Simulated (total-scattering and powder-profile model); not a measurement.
# Preferred orientation in the powder pattern of CaCr₂O₄

CaCr₂O₄, orthorhombic, space group Imma (No. 74), with a = 6.228 Å, b = 6.310 Å and c = 8.612 Å (computed by DFT). The lines were simulated for Cu Kα₁ and Kα₂ radiation, once for crystallites that point in all directions alike and once for a sample with a preferred orientation. Lines that stand closer than their width are drawn as one, and each pattern is scaled to its own strongest.

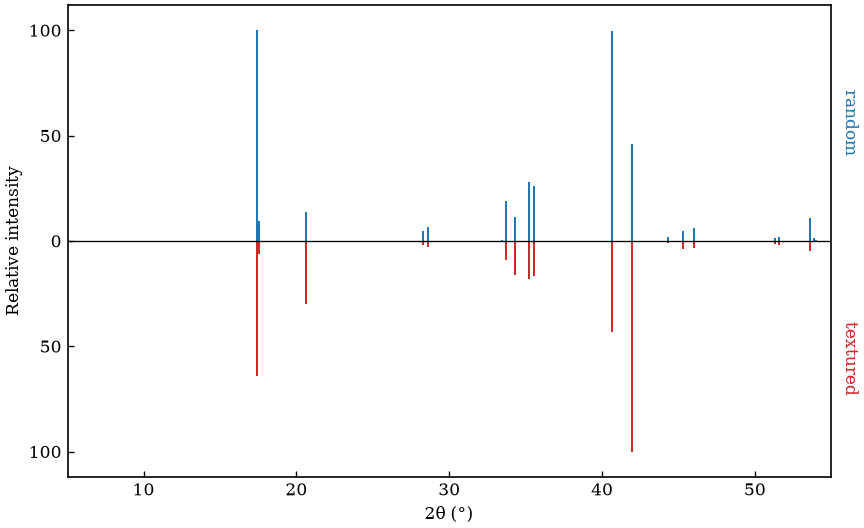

The clearest sign is the peak at 40.7°, (220): 100 % of the strongest in the random powder, 43 % in the textured one. The texture follows the March–Dollase function with parameter 0.7, under 1: crystallites lie mostly with (001) planes parallel to the sample's surface, as plates do, and reflections of planes near to them gain. The structure is taken as given: this run doesn't tell whether it is the form that the compound takes at room conditions.
